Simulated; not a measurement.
# Monte Carlo simulation of the spins in MnSe

MnSe, cubic, space group Fm3̄m (No. 225); a = 5.440 Å. Classical Heisenberg spins (512 of them), simulated by Monte Carlo with exchange couplings computed with PBEsol with a Hubbard term (U − J = 4.0 eV on Mn, a chosen value on which the result depends).

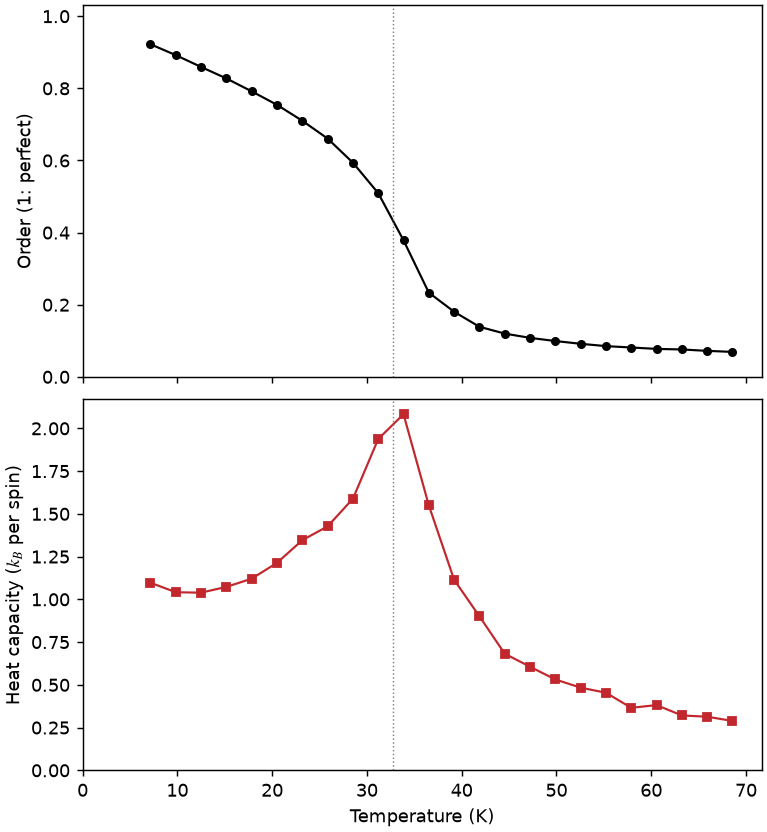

The heat capacity peaks near 33 K, where the antiferromagnetic order breaks down; the grid of temperatures makes this uncertain by some 3 K. Mean-field theory with the same couplings puts the transition at 60 K, about 80 % higher, because it leaves out the fluctuations of neighbouring spins. Couplings and temperature belong to the order that was computed; the real material may order differently. Above the peak a little order remains because the simulated piece of crystal is finite, and the scatter of the points is statistical. Towards low temperature the heat capacity tends to one k_B per spin, not to zero: the spins are classical vectors.

Measured cost: 7.1 min on 4 threads of Arm Neoverse V2, shared host (SCF, exchange couplings and bands, from a saved state, PBEsol+U, spin-polarised, MnSe, 4 atoms, k-mesh 8×8×4, cutoff 420 eV). The earlier runs whose files it reads are not counted.
